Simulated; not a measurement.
# TiBr₃: which moments are parallel?

TiBr₃ (space group P1̄, No. 2). Collinear spins, PBEsol+U. Red arrows stand for moments up, blue ones for moments down; the arrows' direction in space is only a way to draw them. Other atoms are drawn small. Thin lines mark a cell that repeats in the calculation.

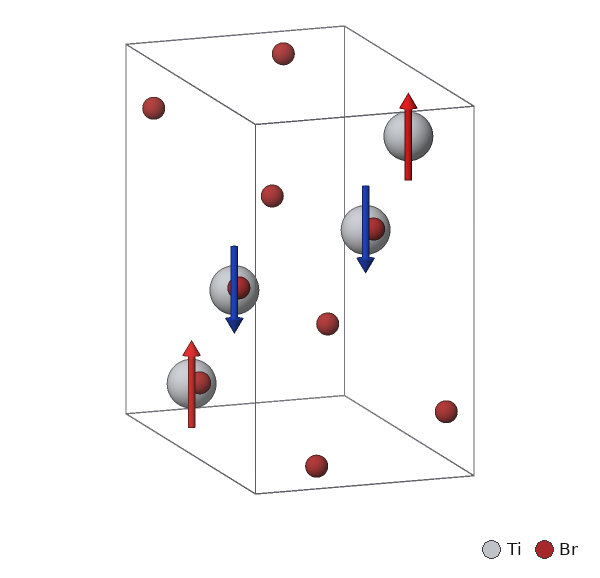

The Ti atoms carry 0.88 μB each, as the program attributes them to the atoms. Counted once each, as many moments point up as down, so the order is antiferromagnetic. Seen from any one Ti atom, the one Ti at 3.63 Å is antiparallel; both Ti at 3.75 Å are parallel; the one Ti at 6.20 Å is antiparallel. One run doesn't tell whether another order has a lower energy.

Cost of the run (SCF, PBEsol+U, spin-polarised, TiBr3, 16 atoms, k-mesh 6×3×6, cutoff 420 eV): 99 s of wall time on 4 threads of Intel Xeon Platinum 8559C (Emerald Rapids), shared host.
